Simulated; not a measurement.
# The band structure of Se

Se, trigonal, space group R3̄ (No. 148); a = 11.362 Å and c = 4.429 Å. The bands below were calculated with the r²SCAN functional (a plane-wave cutoff of 500 eV and 6 × 6 × 6 k-points). Dots are the computed points. Zero is the top of the valence band.

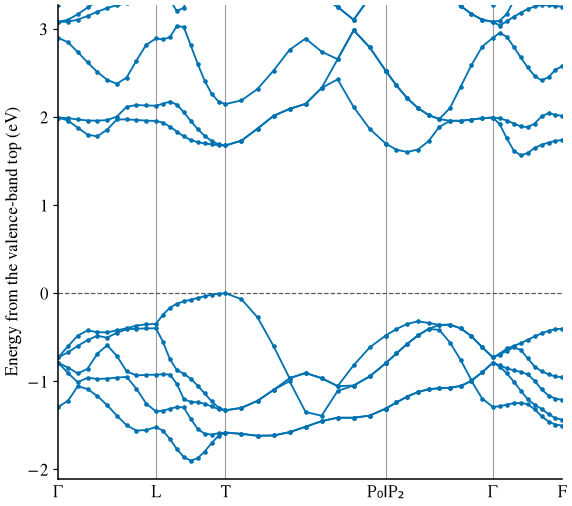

**Where on the path does the valence band peak?** At T.

**Where is the bottom of the conduction band?** Between Γ and F (about 40 % of the way from Γ).

**Is the gap on this path direct, and how large is it?** Indirect, 1.56 eV; the smallest vertical gap is 1.68 eV.

The run leaves out spin–orbit coupling, which splits some of these bands by up to a few tenths of an eV.

The underlying crystal structure is not the ambient form of Se, or its cell was measured under non-ambient conditions.

Measured cost: 4 s on 1 × NVIDIA H100 80GB HBM3 (shared by up to 3 runs) with 3 threads of AMD EPYC 7R13 (Zen 3), shared host (SCF and bands, r2SCAN, Se, 6 atoms, k-mesh 6×6×6, cutoff 500 eV).
